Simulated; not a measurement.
## Run report: MnZn, phonon calculation

System: MnZn (2 atoms in the cell).
Method: DFT LDA, scalar-relativistic, plane waves, PAW, spin-polarised.

The structure derives from an entry of the Crystallography Open Database. It belongs to a series of runs on one base structure; here: phonons at volume × 0.98. Figures and captions count atoms from 1; the log counts them from 0 in places.

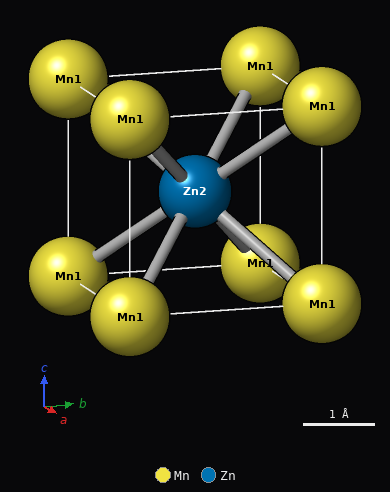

Fig. 1: The structure (ball-and-stick view of the cell of the calculation, seen slightly off an axis; atoms are numbered from 1 in the order of the input). An atom can appear more than once, as a periodic image. Near neighbours in the periodic cell (some may lie outside the picture): Mn has 8 Zn at 2.49 Å; Zn has 8 Mn at 2.49 Å.

**Input file**
```yaml
crystal:
  lattice:
    - [2.8733886932, 0.0, 0.0]
    - [0.0, 2.8733886932, 0.0]
    - [0.0, 0.0, 2.8733886932]
  atoms:
    - { symbol: Mn, position: [0.0, 0.0, 0.0], spin: 2.78 }
    - { symbol: Zn, position: [0.5, 0.5, 0.5] }
basis:
  ecutwfc: 420
kpoints:
  mp_grid: { grid: [14, 14, 14] }
hamiltonian:
  xc: lda
scf:
  occupations: { method: gaussian, width: 0.2 }
output:
  eigenvalues: true
  populations: true
magnetization:
  spin_polarized: true
phonons:
  method: dfpt
  eigenvectors: true
```

Hardware: 1 thread of Arm Neoverse V1, 24 GiB of memory available, shared host.

Run as:
```bash
dft run input.yaml --threads 1 --pin off --max-ram 3072MiB --backend cpu --events-out ev --progress --plain --runs-dir out
```

**The program's output**
```
Engine: dft, aarch64-unknown-linux-gnu
Pseudopotentials: kind: paw
Pseudopotential: Mn, paw, valence charge 15, recommended cutoff 420 eV (normal), Mn.paw
Pseudopotential: Zn, paw, valence charge 12, recommended cutoff 420 eV (normal), Zn.paw
Functional definition: SPW92
  exchange = slater_x
  correlation = pw_c
Crystal: 2 atoms, lattice volume = 23.724 Å³
Basis set: ecut = 420 eV, 461 PW (Γ), exchange–correlation on 40×40×40 points (8 copies of the dense FFT grid, shifted against one another)
Bands: 19, of which v1, the nominal top of the filled ones, is band 14 counted from 1 (13 counted from 0)
Symmetry: 48 space group operations
Space group: Pm-3m (ITA 221), of the structure as read, at distance tolerance 2.9e-5 Å
Magnetic group: BNS 221.92 (UNI 1594), of the structure as read, at distance tolerance 2.9e-5 Å
k-points: 120 of 2744
Non-local potential: Mn, projectors of the file, l = 0: 3, l = 1: 2, l = 2: 3, l = 3: 1
Non-local potential: Zn, projectors of the file, l = 0: 2, l = 1: 2, l = 2: 3, l = 3: 1
PAW form: soft (Blöchl's): semilocal exchange-correlation on the pseudo side does not see the compensation charge
PAW frozen core: Mn, regenerated for the run's functional, and the local potential with it (the file was generated under x = pbe(κ = 0.804, μ = 0.2195149727645171), c = pbe(β = 0.06672455060314922))
PAW frozen core: Zn, regenerated for the run's functional, and the local potential with it (the file was generated under x = pbe(κ = 0.804, μ = 0.2195149727645171), c = pbe(β = 0.06672455060314922))
PAW one-centre angular grid: Mn, 590 points (default); XC on 64 Gauss nodes
PAW one-centre angular grid: Zn, 590 points (default); XC on 64 Gauss nodes
Initial density: superposition of atomic densities (chi_scale 0.1, normalization cell)
Starting moments: Σ|m| = 2.78 μB on 1 of 2 sites
Initial wavefunctions: pseudopotential atomic-orbital guess
Functional: x = slater, c = lda
SCF 1 converged in 11 iterations: F = -7087.184797 eV  dr2 = 7.51e-9
  greatest PAW one-centre occupation: 1.002 electrons in one spin orbital (limit 2), on the Mn atom at site 0 (counted from 0), in its partial waves of l = 1
a single point of the input's cell can leave the moments in the input for a lower state (scf.lower_state_search): this run first made a single point of its cell. This run's own SCFs start from the density of the state that the single point found, with the moments in the input. The single point stayed on the moments in the input.
k-points: 288 of 2744 (irreducible under 8 space group operations, time reversal used)
Initial density: read from a saved state, or passed on in memory by an earlier SCF of this step, an earlier step, the calling program or the single point that the run made first
Stability of the state it starts from, as read at its close in the collinear treatment: not read negative (Ritz values of 1 − χ₀K, real part plus size of imaginary part, from 0.72 to 0.81, by its mixing steps under the symmetry group of the SCF that read it); its run was given moments
Starting moments: Σ|m| = 2.78 μB on 1 of 2 sites; this step starts from the density that it was given
iter 1 solved again at ethr=3.28e-8 eV; its pass at ethr=3.10e-3 eV (dr2=8.86e-6 eV) is discarded
SCF iter   1: F=—  HF=-7087.184797 eV  |F-HF|=—  |Δ(HF+E_count)|=         —  Δρ=1.08e-6 (↑1.08e-6 ↓7.56e-7)  dr2=7.35e-10  dr2_m=2.00e-11  M=2.623 μB ∫|m|=2.768 μB  β_m=0.65  ethr=3.28e-8  ⟨swp⟩=3.1  Hψ=78815  notcnv=0
eigensolver tolerance schedule: the retry pair's looser diagonalisation over-reported the residual by 12059.35 of it (diagonalisation noise at 0.15 of the residual, at the tolerance the schedule requests for it); recorded, not acted on — ethr = c·dr2/N_el stays at c = 1.0e-1
preconditioner: auto → none  [metal: Δε(μ)=0.023 eV  Ē_g=11.020 eV  σ=0.200 eV  W_gap=0.06  n_scr=6 (ndim 8)  ℏωp=33.2 eV  f_vac=0.000  D(μ)=1.29/eV (n_scr^D=18)]
SCF iter   2: F=—  HF=-7087.184797 eV  |F-HF|=—  |Δ(HF+E_count)|=   3.70e-7  Δρ=1.79e-6 (↑1.79e-6 ↓4.65e-7)  dr2=7.05e-10  dr2_m=1.31e-10  M=2.623 μB ∫|m|=2.768 μB  β_m=0.30  ethr=2.72e-12  ⟨swp⟩=2.8  Hψ=22044  notcnv=0
SCF iter   3: F=—  HF=-7087.184797 eV  |F-HF|=—  |Δ(HF+E_count)|=  4.87e-10  Δρ=2.03e-7 (↑2.03e-7 ↓1.67e-7)  dr2=1.19e-11  dr2_m=4.02e-12  M=2.623 μB ∫|m|=2.768 μB  β_m=0.43  ethr=2.61e-12  ⟨swp⟩=2.7  Hψ=18589  notcnv=0
SCF iter   4: F=—  HF=-7087.184797 eV  |F-HF|=—  |Δ(HF+E_count)|=  1.57e-10  Δρ=2.00e-7 (↑1.54e-7 ↓2.00e-7)  dr2=3.10e-11  dr2_m=6.68e-13  M=2.623 μB ∫|m|=2.768 μB  β_m=0.43  ethr=1.00e-12  ⟨swp⟩=1.0  Hψ=10944  notcnv=0
SCF iter   5: F=—  HF=-7087.184797 eV  |F-HF|=—  |Δ(HF+E_count)|=  1.81e-10  Δρ=2.01e-7 (↑4.31e-8 ↓2.01e-7)  dr2=7.66e-12  dr2_m=2.35e-12  M=2.623 μB ∫|m|=2.768 μB  β_m=0.44  ethr=1.00e-12  ⟨swp⟩=2.0  Hψ=12518  notcnv=0
SCF iter   6: F=-7087.184797 eV  HF=-7087.184797 eV  |F-HF|=4.55e-12  |Δ(HF+E_count)|=  1.27e-11  Δρ=1.07e-7 (↑1.07e-7 ↓8.14e-8)  dr2=2.96e-12  dr2_m=1.21e-12  M=2.623 μB ∫|m|=2.768 μB  ethr=1.00e-12  ⟨swp⟩=4.0  Hψ=45952  notcnv=0
SCF 2 converged in 6 iterations: F = -7087.184797 eV  dr2 = 2.96e-12
DFPT response loops at Γ: preconditioner auto → Kerker (q_TF=auto, 2.788 Å⁻¹) (partly filled bands, converged f_vac=0.000); β = 1.00, the filter's whole step (`scf.mixing.beta` (0.30) is not read by the response loops under this deck's `scf.mixing.preconditioner`; to damp them name `kerker` or `kerker_dos`, under which they read `scf.mixing.beta`, and type it under 1.00, their step now; both keys bind the ground state too); Broyden in place of MSR1
SCF converged after 6 iterations
Magnetization: 2.6227 μB (14.8114 up, 12.1886 down)
Absolute magnetization: 2.7716 μB (∫|ρ↑−ρ↓|, with the PAW one-centre terms)
Spin contamination: 0.0502 ħ² per cell (⟨S²⟩ above its minimum at these occupations)
Per-site moments (μB) at R_I (Å): [(2.526227472247811, 1.0264763863439952), (-0.005540728026198991, 1.0264763863439952)]
Free energy (F): -7087.184797 eV
Harris-Foulkes:  -7087.184797 eV  (|F-HF|=4.55e-12)
Internal energy: -7087.158916 eV  (E = F + TS)
E sigma→0 (E₀):  -7087.171856 eV
Entropy (-TS):   -0.025881 eV (-12.940 meV/atom)
Fermi energy:    16.031974 eV
--- Per-component energies (eV) ---
  E_band       = -104.519928
  E_kinetic    = 441.843210
  E_local      = -3081.165662  (includes V_loc(G=0)·N_el)
  E_nonlocal   = 859.285854
  E_hartree    = 1284.095812
  E_xc         = -251.896118
  E_vxc        = -203.125146  (∫ρ·V_xc dr)
  E_paw        = -2994.512862  (= ΣΔE_a)
  E_vpaw       = -689.549450  (= ΣTr[D̂ρ^β])
  E_aug_tail   = -0.000380  (compensation charges beyond the density's cutoff)
  E_ewald      = -3346.749864
  E_core_change = 1.941094  (= ΣΔE_core)
  E_smearing   = -0.025881  (= −TS)
  E_closure    = -0.000000  (closes the sum)
  Σ components = -7087.184797   (vs F -7087.184797, Δ=0.00e0)
--- Band table (eV; the first three rows and the last of 576) ---
  k-point 0 ↑: bands = ["-63.4031", "-32.4829", "-32.4829", "-32.4829", "5.7410", "8.0816", "8.0816", "8.9109", "8.9109", "8.9109", "13.6153", "13.6153", "15.3204", "15.3204", "15.3204", "23.2272", "23.2272", "23.2272", "29.2859"]
  k-point 1 ↑: bands = ["-63.4027", "-32.4878", "-32.4826", "-32.4826", "5.8415", "8.0973", "8.1082", "8.9030", "8.9030", "8.9165", "13.6066", "13.6264", "15.2483", "15.2483", "15.3147", "22.5180", "23.4115", "23.4115", "29.2967"]
  k-point 2 ↑: bands = ["-63.4015", "-32.5014", "-32.4815", "-32.4815", "6.1384", "8.1417", "8.1858", "8.8808", "8.8808", "8.9320", "13.5817", "13.6415", "15.0572", "15.0572", "15.2988", "21.0210", "23.9395", "23.9395", "29.3292"]
  k-point 287 ↓: bands = ["-60.6772", "-29.9425", "-29.9425", "-29.9425", "8.3895", "8.3895", "8.3895", "9.3526", "9.3526", "13.4941", "13.4941", "13.4941", "18.2690", "18.2690", "20.1814", "22.3079", "22.3079", "22.3079", "24.0680"]
--- Phonons (Γ-DFPT): 2 representative perturbations + reference, on 288 of 2744 k-points (Σ response iterations 6) ---
  k mesh reduced under 8 symmetry operations, with k and −k counted as one. Each operation leaves every solved perturbation unchanged. A smaller set is not used because it would not reduce the number of displacements times k-points to solve
  ASR residual: 7.257e-5 → 0.000e0 eV/Å²; symmetrization residual: 4.101e-6 eV/Å²
  ASR residual per site (eV/Å²): 7.26e-5 4.22e-6
  Γ frequencies (cm⁻¹): 0.00 0.00 0.00 273.34 273.34 273.34
  non-analytic LO–TO correction: not included (Born effective charges unavailable; polar crystals: no LO–TO splitting at Γ)
--- Löwdin populations: 2 sites ---
  site symbol       q [e]    m [muB]
     0     Mn     15.1978     2.7157
     1     Zn     11.1344    -0.0001
  spilling = 0.024733 (of n_electrons = 27.000000)
```

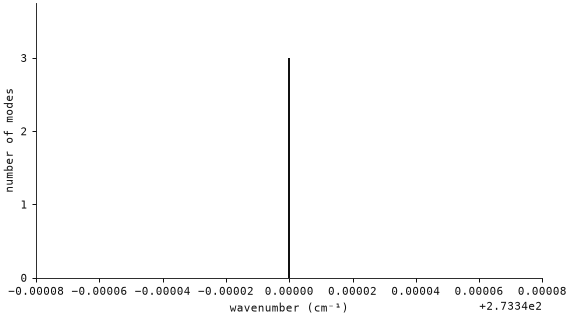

Fig. 2: Optical phonons at the zone centre (no LO–TO term); neighbouring modes closer than 3 cm⁻¹ are counted in one stick. 3 modes from 273 to 273 cm⁻¹, none imaginary.

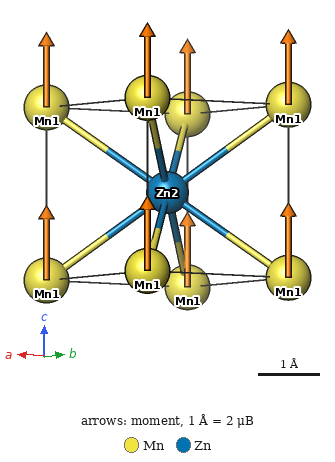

Fig. 3: Magnetic moments of the sites as orange arrows (ball-and-stick view of the cell of the calculation, seen at an oblique angle; atoms are numbered from 1 in the order of the input); small moments hardly show. The run is collinear, so the axis drawn is arbitrary. Site moments: Mn1 (2.53 μB). They are counted near the atoms and needn't add up to the moment of the cell.

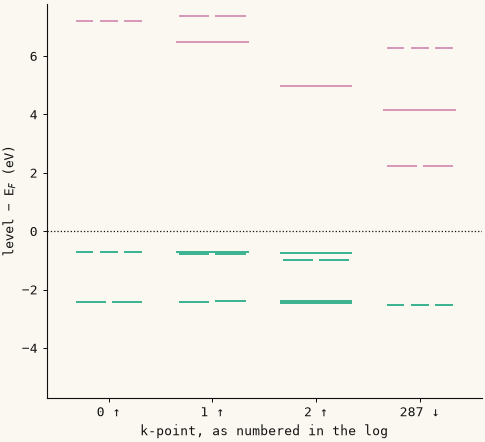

Fig. 4: Kohn–Sham levels near the Fermi level (dotted) at the few k-points that the log prints; levels within 0.02 eV of each other stand side by side. The system is metallic on the full mesh.

**Summary**

| quantity | value |
| --- | --- |
| outcome | converged |
| space group (tolerance 0.01 Å) | Pm-3m (221) |
| electrons treated | 27 |
| free energy | −7087.1848 eV |
| Fermi energy | 16.032 eV |
| gap on the k-point mesh | none (metallic) |
| net moment of the cell | 2.62 μB |
| integrated absolute moment | 2.77 μB |
| wall time | 80 s |
| peak memory | 0.96 GiB |

Results for this metal are sensitive to the k-point mesh.
